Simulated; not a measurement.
# GeNO (quartet): one geometry, many settings at a displaced geometry (v1)

Aim: run GeNO (quartet) at one geometry under a spread of methods and options, and see what each costs and gives.

Computed with an electronic-structure code, Gaussian basis. Level: the settings change from run to run.

31 further runs of the same task are left out: 1 for a known fault of the program, 19 that didn't finish, 11 set aside as unsound or not needed.

## Step 1: The geometry

The geometry is a PBE0/def2-TZVP stationary point (not a proven minimum) with its atoms shifted at random (size 0.040 Å). No spin-orbit coupling is included. The filled d shell of Ge may be among the frozen orbitals whatever the setting's name suggests; the logs give the count.

3 atoms, charge 0, spin multiplicity 4.

Atoms are counted from 1 here; the program's logs count them from 0.

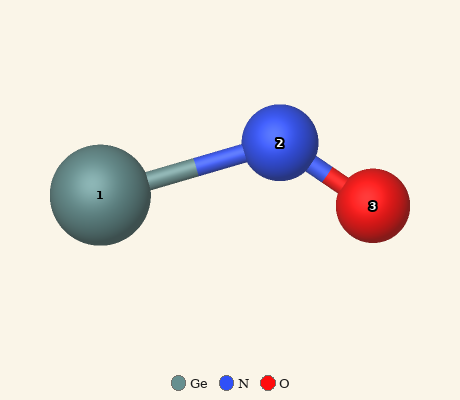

The geometry (germanium teal, nitrogen blue, oxygen red); atoms are numbered from 1 in the order of the file.

Geometry (Å):

```xyz
3
GeNO
Ge   -0.0072   -0.0355    0.7073
N    -0.0081    0.4564   -1.2016
O     0.0399   -0.2385   -2.1592
```

## Step 2: HF/STO-3G

Input file in.yaml:

```yaml
crystal:
  periodic: [false, false, false]
  atoms:
    - {symbol: Ge, position_ang: [-0.007233, -0.035466, 0.707257]}
    - {symbol: N, position_ang: [-0.008066, 0.456393, -1.201566]}
    - {symbol: O, position_ang: [0.039898, -0.238528, -2.159157]}
basis:
  gaussian: {orbitals: STO-3G}
magnetization: {spin_polarized: true, initial_magnetization: 3}
hamiltonian: {xc: hf}
accuracy: high
output: {orbitals: {seedname: orbitals}}
```

On the command line:

```console
> dft run in.yaml --threads 1 --pin off --events-out ev --progress --plain --max-ram 2393MiB
```

Log:

```text
Functional definition: HF
  name "HF"
  cite "Fock, Z. Phys. 61, 126 (1930) doi:10.1007/BF01340294"
  parent pbe
  exchange = exact_x
  correlation = 0
398 factors; integrals over basis functions are off by at most 4.7e-9 eV
mean field evaluation 1: about -59298.7976 eV, gradient 6.8e0 eV
mean field evaluation 2: about -59298.9225 eV, gradient 6.9e0 eV
mean field evaluation 4: about -59299.3462 eV, gradient 1.3e0 eV
mean field evaluation 8: about -59299.3911 eV, gradient 1.2e-2 eV
mean field evaluation 16: about -59299.1872 eV, gradient 1.2e0 eV
mean field evaluation 32: about -59299.0599 eV, gradient 1.9e-1 eV
mean field evaluation 64: about -59289.0701 eV, gradient 5.9e0 eV
mean field evaluation 96: about -59299.0475 eV, gradient 3.7e-1 eV
mean field evaluation 128: about -59299.3909 eV, gradient 4.3e-3 eV
mean field evaluation 160: about -59299.2938 eV, gradient 1.8e0 eV
mean field -59299.39085407 eV, -2179.2124193164 hartree, gradient 2.7e-8 eV, S^2 3.754236; 7 other end points of the search recorded, 0 dependent functions left out
reference -59299.39085407 eV, -2179.2124193164 hartree; 25, 22 occupied and 3, 6 virtual orbitals, 398 factors
Total energy: -59299.39085407 eV, -2179.2124193164 hartree
```

Run time: 5.5 s. Hardware: 1 thread of Intel Xeon at 2.50GHz, shared host.

From the report: ⟨S²⟩ of the determinant 3.754 (pure quartet: 3.75).

## Step 3: CASCI(13,8)/STO-3G

Input file in.yaml:

```yaml
crystal:
  periodic: [false, false, false]
  atoms:
    - {symbol: Ge, position_ang: [-0.007233, -0.035466, 0.707257]}
    - {symbol: N, position_ang: [-0.008066, 0.456393, -1.201566]}
    - {symbol: O, position_ang: [0.039898, -0.238528, -2.159157]}
basis:
  gaussian: {orbitals: STO-3G, point_charges: [{charge: 1.00, position_ang: [2.749, 0.580, -0.898]}]}
magnetization: {spin_polarized: false, initial_magnetization: 3}
correlation: {active_space: {window: {electrons: 13, orbitals: 8}, fixed_orbitals: true}}
```

Launched as before.

Log:

```text
Functional definition: HF
  name "HF"
  cite "Fock, Z. Phys. 61, 126 (1930) doi:10.1007/BF01340294"
  parent pbe
  exchange = exact_x
  correlation = 0
316 factors; integrals over basis functions are off by at most 2.9e-5 eV
mean field evaluation 1: about -59298.3185 eV, gradient 1.1e1 eV
mean field evaluation 2: about -59298.4118 eV, gradient 1.1e1 eV
mean field evaluation 4: about -59299.1559 eV, gradient 1.7e0 eV
mean field evaluation 8: about -59299.2516 eV, gradient 1.0e-1 eV
mean field evaluation 16: about -59299.2520 eV, gradient 1.1e-6 eV
mean field evaluation 32: about -59299.2473 eV, gradient 1.9e-1 eV
mean field evaluation 64: about -59299.2526 eV, gradient 9.1e-3 eV
mean field -59299.25202745 eV, -2179.2073175320 hartree, gradient 1.1e-6 eV, S^2 3.750000; 10 other end points of the search recorded, 0 dependent functions left out
reference -59299.25202745 eV, -2179.2073175320 hartree; 25, 22 occupied and 3, 6 virtual orbitals, 316 factors
state -59299.97302405 eV, -2179.2338136686 hartree
Total energy: -59299.97302405 eV, -2179.2338136686 hartree
```

It took 5.5 s on 1 thread of Intel Xeon at 2.50GHz, shared host.

From the report: 56 determinants; active occupations 2.00, 2.00, 2.00, 1.96, 1.96, 1.04, 1.04, 1.00.

## Step 4: CCSD(T)/6-31G*

Input file in.yaml:

```yaml
crystal:
  periodic: [false, false, false]
  atoms:
    - {symbol: Ge, position_ang: [-0.007233, -0.035466, 0.707257]}
    - {symbol: N, position_ang: [-0.008066, 0.456393, -1.201566]}
    - {symbol: O, position_ang: [0.039898, -0.238528, -2.159157]}
basis:
  gaussian: {orbitals: "6-31G*"}
magnetization: {spin_polarized: false, initial_magnetization: 3}
hamiltonian: {xc: {name: PBE}}
correlation: {method: ccsd_t, electrons: outside_noble_gas}
```

Launched as before.

Log:

```text
Functional definition: PBE
  name "PBE"
  cite "Perdew, Burke & Ernzerhof, Phys. Rev. Lett. 77, 3865 (1996) doi:10.1103/PhysRevLett.77.3865"
  parent pbe
  parameter kappa = 0.804
  parameter beta = 0.06672455060314922
  exchange = pbe_x(kappa = kappa, mu = beta*pi^2/3)
  correlation = pbe_c(beta = beta)
575 factors; integrals over basis functions are off by at most 4.6e-4 eV
mean field evaluation 1: about -60029.5893 eV, gradient 3.3e1 eV
mean field evaluation 2: about -60029.5861 eV, gradient 3.3e1 eV
mean field evaluation 4: about -60030.7184 eV, gradient 1.9e1 eV
mean field evaluation 8: about -60032.2632 eV, gradient 3.2e-1 eV
mean field evaluation 16: about -60032.2631 eV, gradient 1.9e-4 eV
mean field evaluation 32: about -60031.4356 eV, gradient 1.0e0 eV
mean field evaluation 64: about -59997.6306 eV, gradient 5.4e1 eV
mean field -60032.26310524 eV, -2206.1449777882 hartree, gradient 1.6e-6 eV, S^2 3.750000; 6 other end points of the search recorded, 0 dependent functions left out
mean field evaluation 96: about -59981.7045 eV, gradient 4.4e-1 eV
16 core orbitals not correlated: weight in the atoms' cores, before any rotation towards them, 0.992 or more for the frozen orbitals, at most 0.008 for the correlated occupied ones
reference -59980.12868285 eV, -2204.2290731031 hartree; 9, 6 occupied and 40, 43 virtual orbitals, 575 factors
second order -11.53742767 eV of doubles, -0.70132634 eV of singles
cycle   1  -11.10846535 eV  change    9.9e-1 eV  update   1.4e-1
cycle   2  -11.61718961 eV  change   -5.1e-1 eV  update   6.3e-2
cycle   3  -11.74197437 eV  change   -1.2e-1 eV  update   1.4e-2
cycle   4  -11.74575001 eV  change   -3.8e-3 eV  update   5.1e-3
cycle   5  -11.74633361 eV  change   -5.8e-4 eV  update   2.2e-3
cycle   6  -11.74685511 eV  change   -5.2e-4 eV  update   9.4e-4
cycle   7  -11.74670234 eV  change    1.5e-4 eV  update   4.8e-4
cycle   8  -11.74688440 eV  change   -1.8e-4 eV  update   1.9e-4
cycle   9  -11.74697923 eV  change   -9.5e-5 eV  update   8.9e-5
cycle  10  -11.74696249 eV  change    1.7e-5 eV  update   4.5e-5
cycle  11  -11.74700308 eV  change   -4.1e-5 eV  update   2.5e-5
cycle  12  -11.74699587 eV  change    7.2e-6 eV  update   1.1e-5
perturbative correction -0.51641744 eV, -0.0189779911 hartree
WARN: these amplitudes may be one of several solutions (largest doubles amplitude 0.06, level shift 0.35 eV)
Total energy: -59992.39209616 eV, -2204.6797452298 hartree
```

It took 29 s on 1 thread of Intel Xeon at 2.50GHz, shared host.

From the report: correlation -12.2634 eV; T1 0.021; largest double amplitude 0.06. The orbitals are Kohn-Sham ones, so correlation energy and T1 don't compare with those on Hartree-Fock orbitals. The report flags that the cluster equations may have other roots.

## Step 5: MP2 on ROHF/cc-pVDZ

in.yaml, as its differences from that of step 4:

```diff
@@ -7,5 +7,5 @@
 basis:
-  gaussian: {orbitals: "6-31G*"}
+  gaussian: {orbitals: cc-pVDZ}
 magnetization: {spin_polarized: false, initial_magnetization: 3}
-hamiltonian: {xc: {name: PBE}}
-correlation: {method: ccsd_t, electrons: outside_noble_gas}
+hamiltonian: {pseudopotentials: {relativity: scalar}}
+correlation: {method: mp2, electrons: outside_noble_gas}
```

The command is unchanged.

Log:

```text
Functional definition: HF
  name "HF"
  cite "Fock, Z. Phys. 61, 126 (1930) doi:10.1007/BF01340294"
  parent pbe
  exchange = exact_x
  correlation = 0
595 factors; integrals over basis functions are off by at most 1.3e-3 eV
mean field evaluation 1: about -60455.3191 eV, gradient 1.7e1 eV
mean field evaluation 2: about -60455.3883 eV, gradient 1.7e1 eV
mean field evaluation 4: about -60456.3740 eV, gradient 3.6e0 eV
mean field evaluation 8: about -60456.4323 eV, gradient 4.0e-1 eV
mean field evaluation 16: about -60456.4388 eV, gradient 1.8e-6 eV
mean field evaluation 32: about -60455.9349 eV, gradient 1.6e-1 eV
mean field evaluation 64: about -60446.7341 eV, gradient 2.9e1 eV
mean field evaluation 96: about -60456.4365 eV, gradient 3.5e-1 eV
mean field -60456.43882459 eV, -2221.7331479575 hartree, gradient 1.8e-6 eV, S^2 3.750000; 9 other end points of the search recorded, 0 dependent functions left out
mean field evaluation 128: about -60456.4936 eV, gradient 3.3e0 eV
16 core orbitals not correlated: weight in the atoms' cores, before any rotation towards them, 0.997 or more for the frozen orbitals, at most 0.003 for the correlated occupied ones
reference -60456.43882459 eV, -2221.7331479575 hartree; 9, 6 occupied and 30, 33 virtual orbitals, 595 factors
second order -10.60441363 eV of doubles, -0.24742007 eV of singles
Total energy: -60467.29065828 eV, -2222.1319454901 hartree
Relativity: scalar
```

Run time: 27 s. Hardware: 1 thread of Intel Xeon at 2.50GHz, shared host.

## Step 6: NEVPT2(5,5)/cc-pVDZ

in.yaml, as its differences from that of step 5:

```diff
@@ -9,3 +9,5 @@
 magnetization: {spin_polarized: false, initial_magnetization: 3}
-hamiltonian: {pseudopotentials: {relativity: scalar}}
-correlation: {method: mp2, electrons: outside_noble_gas}
+hamiltonian: {pseudopotentials: {relativity: none}}
+correlation: {method: sc_nevpt2, electrons: outside_noble_gas, active_space: {window: {electrons: 5, orbitals: 5}}}
+scf: {lower_state_search: light}
+output: {forces: true}
```

Launched as before.

Log:

```text
Functional definition: HF
  name "HF"
  cite "Fock, Z. Phys. 61, 126 (1930) doi:10.1007/BF01340294"
  parent pbe
  exchange = exact_x
  correlation = 0
595 factors; integrals over basis functions are off by at most 1.3e-3 eV
mean field evaluation 1: about -59987.4599 eV, gradient 1.7e1 eV
mean field evaluation 2: about -59987.5248 eV, gradient 1.7e1 eV
mean field evaluation 4: about -59988.5152 eV, gradient 3.6e0 eV
mean field evaluation 8: about -59988.5754 eV, gradient 4.1e-1 eV
mean field evaluation 16: about -59988.5818 eV, gradient 2.8e-6 eV
mean field evaluation 32: about -59988.0789 eV, gradient 1.3e-1 eV
mean field evaluation 64: about -59978.9396 eV, gradient 2.9e1 eV
mean field evaluation 96: about -59986.9361 eV, gradient 1.7e1 eV
mean field -59988.58183795 eV, -2204.5397208234 hartree, gradient 3.0e-6 eV, S^2 3.750000; 9 other end points of the search recorded, 0 dependent functions left out
reference -59988.58183795 eV, -2204.5397208234 hartree; 25, 22 occupied and 30, 33 virtual orbitals, 595 factors
state -59989.08622235 eV, -2204.5582566084 hartree
state -59989.08622235 eV, -2204.5582566084 hartree; corrected -59999.30357617 eV, -2204.9337374357 hartree
state -59989.08402286 eV, -2204.5581757785 hartree
state -59989.08402286 eV, -2204.5581757785 hartree; corrected -59999.18120413 eV, -2204.9292403461 hartree
state -59989.08622235 eV, -2204.5582566084 hartree; corrected -59999.30357617 eV, -2204.9337374357 hartree
state -59988.96678359 eV, -2204.5538673149 hartree
state -59988.96678359 eV, -2204.5538673149 hartree; corrected -59999.41571906 eV, -2204.9378586106 hartree
state -59988.96678359 eV, -2204.5538673149 hartree; corrected -59999.41571906 eV, -2204.9378586106 hartree
the orbitals are reached from a further start. From the first start the search ends at -59989.08402021 eV, -2204.5581756810 hartree
the calculation of the forces begins
WARN: the results are in doubt because another end's mean lies 0.119 eV lower, and its corrected mean 0.112 eV higher
Total energy: -59999.41571906 eV, -2204.9378586106 hartree
Atom 0 at    -0.007233    -0.035466     0.707257 Å, force     0.008221    -0.093179    -0.268210 eV/Å
Atom 1 at    -0.008066     0.456393    -1.201566 Å, force    -0.115577     1.731275     2.079699 eV/Å
Atom 2 at     0.039898    -0.238528    -2.159157 Å, force     0.107355    -1.638096    -1.811489 eV/Å
Dipole moment:    -0.001701    -0.026522     0.239281 e Å
In doubt: another end's mean lies 0.119 eV lower, and its corrected mean 0.112 eV higher
```

Run time: 42 s. Hardware: 1 thread of Intel Xeon at 2.50GHz, shared host.

From the report: 12 determinants; active occupations 1.96, 1.00, 1.00, 1.00, 0.04. The program marks this result as in doubt; its last lines say why.

(Continued in part 2 of 2.)
